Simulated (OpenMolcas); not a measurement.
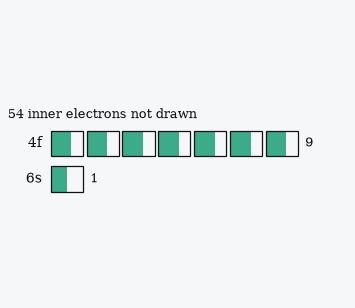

The outer shells of the leading configuration of the lowest level: a box for each of the 2l + 1 orbitals, shaded by the share of the shell that is filled, with the electron count at the right.

**Multiconfigurational calculation for Tb⁺ (part 1 of 2)**

System: Tb⁺.
Method: state-averaged CASSCF, active space 10 electrons in the shells 4f 6s, basis ANO-RCC-VDZP, DKH2 scalar Hamiltonian, spin-orbit coupling by RASSI with atomic mean-field integrals (OpenMolcas).

### Summary

- outcome: converged
- lowest level: 4f⁹ 6s ⁷H°₈
- first excited level: 4f⁹ 6s ⁵H°₇, 1,373 cm⁻¹
- energy of the lowest spin-free term: −11698.42516 hartree
- energy of the lowest spin-orbit level: −11698.44841 hartree
- largest spread among components of a term: 0.0 cm⁻¹
- hardware: 1 thread of Arm Neoverse V1, 24 GiB of memory available, shared host
- wall time: 3.4 min

### Remarks

Without dynamic correlation the splittings between terms come out too large, often by 20 to 50 %. Limits: only configurations of the active space are included; spin-free states above about 35,000 cm⁻¹ are left out of the spin-orbit step.

### The input
```
&GATEWAY
Coord
1

Tb 0.0 0.0 0.0
Basis=ANO-RCC-VDZP
Group=XYZ
NoMove
AngMom=0.0 0.0 0.0
AMFI
&SEWARD
&RASSCF
FileOrb=start.orb
Symmetry=2
Spin=7
nActEl=10 0 0
Inactive=15 12
Ras2=1 7
CIRoot=21 21 1
SDav=21
CIMx=300
Iter=120 100
PrWF=0.3
OrbListing=Nothing
MaxOrb=0
Atom
>>> COPY $Project.JobIph JOB001
&RASSCF
FileOrb=start.orb
Symmetry=2
Spin=5
nActEl=10 0 0
Inactive=15 12
Ras2=1 7
CIRoot=162 162 1
SDav=245
CIMx=300
Iter=120 100
PrWF=0.3
OrbListing=Nothing
MaxOrb=0
Atom
CIOnly
>>> COPY $Project.JobIph JOB002
&RASSCF
FileOrb=start.orb
Symmetry=2
Spin=3
nActEl=10 0 0
Inactive=15 12
Ras2=1 7
CIRoot=162 162 1
SDav=714
CIMx=300
Iter=120 100
PrWF=0.3
OrbListing=Nothing
MaxOrb=0
Atom
CIOnly
>>> COPY $Project.JobIph JOB003
&RASSCF
FileOrb=start.orb
Symmetry=2
Spin=1
nActEl=10 0 0
Inactive=15 12
Ras2=1 7
CIRoot=162 162 1
SDav=490
CIMx=300
Iter=120 100
PrWF=0.3
OrbListing=Nothing
MaxOrb=0
Atom
CIOnly
>>> COPY $Project.JobIph JOB004
&RASSI
NrOfJobIphs=3 21 129 113
1 2 3 4 5 6 7 8 9 10 11 12 13 14 15 16 17 18 19 20 21
1 2 3 4 5 6 7 8 9 10 11 12 13 14 15 16 17 18 19 20 21 22 23 24 25 26 27
28 29 30 31 32 33 34 35 36 37 38 39 40 41 42 43 44 45 46 47 48 49 50 51
52 53 54 55 56 57 58 59 60 61 62 63 64 65 66 67 68 69 70 71 72 73 74 75
76 77 78 79 80 81 82 83 84 85 86 87 88 89 90 91 92 93 94 95 96 97 98 99
100 101 102 103 104 105 106 107 108 109 110 111 112 113 114 115 116 117
118 119 120 121 122 123 124 125 126 127 128 129
1 2 3 4 5 6 7 8 9 10 11 12 13 14 15 16 17 18 19 20 21 22 23 24 25 26 27
28 29 30 31 32 33 34 35 36 37 38 39 40 41 42 43 44 45 46 47 48 49 50 51
52 53 54 55 56 57 58 59 60 61 62 63 64 65 66 67 68 69 70 71 72 73 74 75
76 77 78 79 80 81 82 83 84 85 86 87 88 89 90 91 92 93 94 95 96 97 98 99
100 101 102 103 104 105 106 107 108 109 110 111 112 113
IphNames
JOB001
JOB002
JOB003
EJob
SpinOrbit
DIPRint=1.0
SOCoupling=1000.0
Subsets=2
Property=9
'ANGMOM' 1 'ANGMOM' 2 'ANGMOM' 3 'MLTPL  1' 1 'MLTPL  1' 2 'MLTPL  1' 3
'AMFI' 1 'AMFI' 2 'AMFI' 3
SOProperty=3
'ANGMOM' 1 'ANGMOM' 2 'ANGMOM' 3
```

The file start.orb holds starting orbitals from an earlier step. A driver script formed the levels outside the program, from RASSI's spin-orbit matrix and the active-space energies, averaged over the components of each term or state.

Launched with:
```bash
OMP_NUM_THREADS=1 MOLCAS_MEM=2252 MOLCAS_PROJECT=a pymolcas a.inp > a.log  # once for each step of the input, in one work folder
```

### Log (extracts)
```
--- SEWARD ---
Basis set label: TB.ANO-RCC...7S6P4D2F1G.

      Electronic valence basis set:
      ------------------
      Associated Effective Charge  65.000000 au
      Associated Actual Charge     65.000000 au
      Nuclear Model: Point charge

      Shell  nPrim  nBasis  Cartesian Spherical Contaminant
         s      25       7        X
         p      22       6        X
         d      15       4                 X
         f      11       2                 X
         g       4       1                 X
                  Relativistic Douglas-Kroll-Hess integrals:
                    - DKH order of Hamiltonian: 2
                    - DKH order of Properties : 0
                  Atomic mean-field integrals
--- RASSCF ---
Wave function specifications:
      -----------------------------

      Number of closed shell electrons          54
      Number of electrons in active shells      10
      Max number of holes in RAS1 space          0
      Max nr of electrons in RAS3 space          0
      Number of inactive orbitals               27
      Number of active orbitals                  8
      Number of secondary orbitals              33
      Spin quantum number                      3.0
      State symmetry                             2
Orbital specifications:
      -----------------------

      Symmetry species                           1   2
                                                ag  au
      Frozen orbitals                            0   0
      Inactive orbitals                         15  12
      Active orbitals                            1   7
      RAS1 orbitals                              0   0
      RAS2 orbitals                              1   7
      RAS3 orbitals                              0   0
      Secondary orbitals                        20  13
      Deleted orbitals                           0   0
      Number of basis functions                 36  32
      Number of CSFs                            21
      Number of root(s) required                21
      Iter CI   SX   CI       RASSCF       Energy    max ROT     max BLB   max BLB  Level Ln srch  Step   QN
          iter iter root      energy       change     param      element    value   shift minimum  type update
 Nr of preliminary CI iterations:   1
      Total energies have been shifted. Add               -11000.00 au
        1   1    7    0  -698.37475794    0.00E+00   3.82E-02   19  32 2 -1.11E-01*  0.00   0.00    SX    NO
        2   1    7    0  -698.36657179    8.19E-03* -4.49E-02   15  28 2  1.39E-01*  0.00   0.00    SX    NO
        3   1    7    0  -698.35536684    1.12E-02* -5.50E-02   19  32 2 -1.60E-01*  0.00   0.00    SX    NO
        4   1    7    0  -698.33379021    2.16E-02* -6.47E-02   13  26 2  2.08E-01*  0.00   0.00    SX    NO
        5   1    7    0  -698.31809291    1.57E-02*  4.05E-02   19  32 2 -2.23E-01*  0.00   0.47    SX   YES
        6   1    7    0  -698.39163827   -7.35E-02* -6.31E-03   13  26 2  4.12E-02*  0.00   0.85    QN   YES
        7   1    6    0  -698.39396089   -2.32E-03*  1.31E-03   10  23 2  1.40E-03*  0.00   1.00    QN   YES
        8   1    5    0  -698.39396417   -3.28E-06* -1.22E-04    7  23 2 -1.51E-04*  0.00   1.08    QN   YES
        9   1    4    0  -698.39396420   -2.99E-08* -2.20E-06    7  23 2 -1.51E-05   0.00   1.04    QN   YES
       10   1    3    0  -698.39396421   -1.33E-10  -2.91E-07   12  22 2  7.11E-07   0.00   1.08    QN   YES
      Convergence after 10 iterations
       11   1    3    0  -698.39396421    1.82E-12  -2.91E-07   12  22 2  7.09E-08   0.00   1.08    QN   YES
      Natural orbitals and occupation numbers for root  1
      sym 1:   1.000000
      sym 2:   1.627411   1.050382   1.322207   1.627411   1.050382   1.000000   1.322207
      Natural orbitals and occupation numbers for root  2
      sym 1:   1.000000
      sym 2:   1.588993   1.020269   1.588993   1.390738   1.390738   1.020269   1.000000
      Natural orbitals and occupation numbers for root  3
      sym 1:   1.000000
      sym 2:   1.634172   1.058595   1.000000   1.307233   1.307233   1.634172   1.058595
::    RASSCF root number  1 Total energy: -11698.42515711
::    RASSCF root number  2 Total energy: -11698.42515711
::    RASSCF root number  3 Total energy: -11698.42515711
::    RASSCF root number  4 Total energy: -11698.42515711
::    RASSCF root number  5 Total energy: -11698.42515711
::    RASSCF root number  6 Total energy: -11698.42515711
::    RASSCF root number  7 Total energy: -11698.42515711
::    RASSCF root number  8 Total energy: -11698.42515711
::    RASSCF root number  9 Total energy: -11698.42515711
::    RASSCF root number 10 Total energy: -11698.42515711
::    RASSCF root number 11 Total energy: -11698.42515711
::    RASSCF root number 12 Total energy: -11698.39396421
::    RASSCF root number 13 Total energy: -11698.39396421
::    RASSCF root number 14 Total energy: -11698.39396421
::    RASSCF root number 15 Total energy: -11698.39396421
::    RASSCF root number 16 Total energy: -11698.39396421
::    RASSCF root number 17 Total energy: -11698.39396421
::    RASSCF root number 18 Total energy: -11698.39396421
::    RASSCF root number 19 Total energy: -11698.27959023
::    RASSCF root number 20 Total energy: -11698.27959023
::    RASSCF root number 21 Total energy: -11698.27959023
--- RASSCF ---
Wave function specifications:
      -----------------------------

      Number of closed shell electrons          54
      Number of electrons in active shells      10
      Max number of holes in RAS1 space          0
      Max nr of electrons in RAS3 space          0
      Number of inactive orbitals               27
      Number of active orbitals                  8
      Number of secondary orbitals              33
      Spin quantum number                      2.0
      State symmetry                             2
Orbital specifications:
      -----------------------

      Symmetry species                           1   2
                                                ag  au
      Frozen orbitals                            0   0
      Inactive orbitals                         15  12
      Active orbitals                            1   7
      RAS1 orbitals                              0   0
      RAS2 orbitals                              1   7
      RAS3 orbitals                              0   0
      Secondary orbitals                        20  13
      Deleted orbitals                           0   0
      Number of basis functions                 36  32
      Number of CSFs                           245
      Number of root(s) required               162
      Iter CI   SX   CI       RASSCF       Energy    max ROT     max BLB   max BLB  Level Ln srch  Step   QN
          iter iter root      energy       change     param      element    value   shift minimum  type update
 Nr of preliminary CI iterations:   1
        1   1    0    0-11698.29476848    0.00E+00   0.00E+00   13  26 2 -9.15E-03*  0.00   0.00    SX    NO
      Natural orbitals and occupation numbers for root  1
      sym 1:   1.000000
      sym 2:   1.570176   1.000000   1.011780   1.011780   1.418044   1.570176   1.418044
      Natural orbitals and occupation numbers for root  2
      sym 1:   1.000000
      sym 2:   1.621935   1.621935   1.000000   1.333481   1.044585   1.333481   1.044585
      Natural orbitals and occupation numbers for root  3
      sym 1:   1.000000
      sym 2:   1.313671   1.000000   1.313671   1.631337   1.054992   1.054992   1.631337
::    RASSCF root number  1 Total energy: -11698.41703509
::    RASSCF root number  2 Total energy: -11698.41703509
::    RASSCF root number  3 Total energy: -11698.41703509
::    RASSCF root number  4 Total energy: -11698.41703509
::    RASSCF root number  5 Total energy: -11698.41703509
::    RASSCF root number  6 Total energy: -11698.41703509
::    RASSCF root number  7 Total energy: -11698.41703509
::    RASSCF root number  8 Total energy: -11698.41703509
::    RASSCF root number  9 Total energy: -11698.41703509
::    RASSCF root number 10 Total energy: -11698.41703509
::    RASSCF root number 11 Total energy: -11698.41703509
::    RASSCF root number 12 Total energy: -11698.38584219
::    RASSCF root number 13 Total energy: -11698.38584219
::    RASSCF root number 14 Total energy: -11698.38584219
::    RASSCF root number 15 Total energy: -11698.38584219
::    RASSCF root number 16 Total energy: -11698.38584219
::    RASSCF root number 17 Total energy: -11698.38584219
::    RASSCF root number 18 Total energy: -11698.38584219
::    RASSCF root number 19 Total energy: -11698.32067020
::    RASSCF root number 20 Total energy: -11698.32067020
::    RASSCF root number 21 Total energy: -11698.32067020
::    RASSCF root number 22 Total energy: -11698.32067020
::    RASSCF root number 23 Total energy: -11698.32067020
::    RASSCF root number 24 Total energy: -11698.32067020
::    RASSCF root number 25 Total energy: -11698.32067020
::    RASSCF root number 26 Total energy: -11698.32067020
::    RASSCF root number 27 Total energy: -11698.32067020
::    RASSCF root number 28 Total energy: -11698.32067020
::    RASSCF root number 29 Total energy: -11698.32067020
::    RASSCF root number 30 Total energy: -11698.32067020
--- RASSCF ---
Wave function specifications:
      -----------------------------

      Number of closed shell electrons          54
      Number of electrons in active shells      10
      Max number of holes in RAS1 space          0
      Max nr of electrons in RAS3 space          0
      Number of inactive orbitals               27
      Number of active orbitals                  8
      Number of secondary orbitals              33
      Spin quantum number                      1.0
      State symmetry                             2
Orbital specifications:
      -----------------------

      Symmetry species                           1   2
                                                ag  au
      Frozen orbitals                            0   0
      Inactive orbitals                         15  12
      Active orbitals                            1   7
      RAS1 orbitals                              0   0
      RAS2 orbitals                              1   7
      RAS3 orbitals                              0   0
      Secondary orbitals                        20  13
      Deleted orbitals                           0   0
      Number of basis functions                 36  32
      Number of CSFs                           714
      Number of root(s) required               162
      Iter CI   SX   CI       RASSCF       Energy    max ROT     max BLB   max BLB  Level Ln srch  Step   QN
          iter iter root      energy       change     param      element    value   shift minimum  type update
 Nr of preliminary CI iterations:   1
        1   1    0    0-11698.28277053    0.00E+00   0.00E+00   15  16 1  1.66E-02*  0.00   0.00    SX    NO
      Natural orbitals and occupation numbers for root  1
      sym 1:   1.000000
      sym 2:   1.355268   1.149863   1.347163   1.448783   1.272085   1.256343   1.170494
      Natural orbitals and occupation numbers for root  2
      sym 1:   1.000000
      sym 2:   1.170639   1.144871   1.387994   1.425253   1.308708   1.318017   1.244519
      Natural orbitals and occupation numbers for root  3
      sym 1:   1.000000
      sym 2:   1.315948   1.259484   1.290681   1.221650   1.388697   1.179668   1.343872
::    RASSCF root number  1 Total energy: -11698.31525552
::    RASSCF root number  2 Total energy: -11698.31525552
::    RASSCF root number  3 Total energy: -11698.31525552
::    RASSCF root number  4 Total energy: -11698.31525552
::    RASSCF root number  5 Total energy: -11698.31525552
::    RASSCF root number  6 Total energy: -11698.31525552
::    RASSCF root number  7 Total energy: -11698.31525552
::    RASSCF root number  8 Total energy: -11698.31525552
::    RASSCF root number  9 Total energy: -11698.31525552
::    RASSCF root number 10 Total energy: -11698.31525552
::    RASSCF root number 11 Total energy: -11698.31525552
::    RASSCF root number 12 Total energy: -11698.31525552
::    RASSCF root number 13 Total energy: -11698.31525552
::    RASSCF root number 14 Total energy: -11698.31407099
::    RASSCF root number 15 Total energy: -11698.31407099
::    RASSCF root number 16 Total energy: -11698.31407099
::    RASSCF root number 17 Total energy: -11698.31407099
::    RASSCF root number 18 Total energy: -11698.31407099
::    RASSCF root number 19 Total energy: -11698.31407099
::    RASSCF root number 20 Total energy: -11698.31407099
::    RASSCF root number 21 Total energy: -11698.31350684
::    RASSCF root number 22 Total energy: -11698.31350684
::    RASSCF root number 23 Total energy: -11698.31350684
::    RASSCF root number 24 Total energy: -11698.31350684
::    RASSCF root number 25 Total energy: -11698.31350684
::    RASSCF root number 26 Total energy: -11698.31350684
::    RASSCF root number 27 Total energy: -11698.31350684
::    RASSCF root number 28 Total energy: -11698.31350684
::    RASSCF root number 29 Total energy: -11698.31350684
::    RASSCF root number 30 Total energy: -11698.31350684
--- RASSCF ---
Wave function specifications:
      -----------------------------

      Number of closed shell electrons          54
      Number of electrons in active shells      10
      Max number of holes in RAS1 space          0
      Max nr of electrons in RAS3 space          0
      Number of inactive orbitals               27
      Number of active orbitals                  8
      Number of secondary orbitals              33
      Spin quantum number                      0.0
      State symmetry                             2
Orbital specifications:
      -----------------------

      Symmetry species                           1   2
                                                ag  au
      Frozen orbitals                            0   0
      Inactive orbitals                         15  12
      Active orbitals                            1   7
      RAS1 orbitals                              0   0
      RAS2 orbitals                              1   7
      RAS3 orbitals                              0   0
      Secondary orbitals                        20  13
      Deleted orbitals                           0   0
      Number of basis functions                 36  32
      Number of CSFs                           490
      Number of root(s) required               162
      Iter CI   SX   CI       RASSCF       Energy    max ROT     max BLB   max BLB  Level Ln srch  Step   QN
          iter iter root      energy       change     param      element    value   shift minimum  type update
 Nr of preliminary CI iterations:   1
        1   1    0    0-11698.23123518    0.00E+00   0.00E+00   15  16 1  1.66E-02*  0.00   0.00    SX    NO
      Natural orbitals and occupation numbers for root  1
      sym 1:   1.000000
      sym 2:   1.084732   1.191232   1.469781   1.493522   1.253235   1.375024   1.132473
      Natural orbitals and occupation numbers for root  2
      sym 1:   1.000000
      sym 2:   1.442286   1.300832   1.342522   1.497777   1.252173   1.048058   1.116352
      Natural orbitals and occupation numbers for root  3
      sym 1:   1.000000
      sym 2:   1.533868   1.133437   1.258187   1.055389   1.450699   1.359832   1.208587
::    RASSCF root number  1 Total energy: -11698.26490908
::    RASSCF root number  2 Total energy: -11698.26490908
::    RASSCF root number  3 Total energy: -11698.26490908
::    RASSCF root number  4 Total energy: -11698.26490908
::    RASSCF root number  5 Total energy: -11698.26490908
::    RASSCF root number  6 Total energy: -11698.26490908
::    RASSCF root number  7 Total energy: -11698.26490908
::    RASSCF root number  8 Total energy: -11698.26490908
::    RASSCF root number  9 Total energy: -11698.26490908
::    RASSCF root number 10 Total energy: -11698.26490908
::    RASSCF root number 11 Total energy: -11698.26490908
::    RASSCF root number 12 Total energy: -11698.26490908
::    RASSCF root number 13 Total energy: -11698.26490908
::    RASSCF root number 14 Total energy: -11698.26490908
::    RASSCF root number 15 Total energy: -11698.26490908
::    RASSCF root number 16 Total energy: -11698.26490908
::    RASSCF root number 17 Total energy: -11698.26490908
::    RASSCF root number 18 Total energy: -11698.25793419
::    RASSCF root number 19 Total energy: -11698.25793419
::    RASSCF root number 20 Total energy: -11698.25793419
::    RASSCF root number 21 Total energy: -11698.25793419
::    RASSCF root number 22 Total energy: -11698.25793419
::    RASSCF root number 23 Total energy: -11698.25793419
::    RASSCF root number 24 Total energy: -11698.25793419
::    RASSCF root number 25 Total energy: -11698.25793419
::    RASSCF root number 26 Total energy: -11698.25793419
::    RASSCF root number 27 Total energy: -11698.25793419
::    RASSCF root number 28 Total energy: -11698.25793419
::    RASSCF root number 29 Total energy: -11698.25793419
::    RASSCF root number 30 Total energy: -11698.25793419
```

(Continued in part 2.)
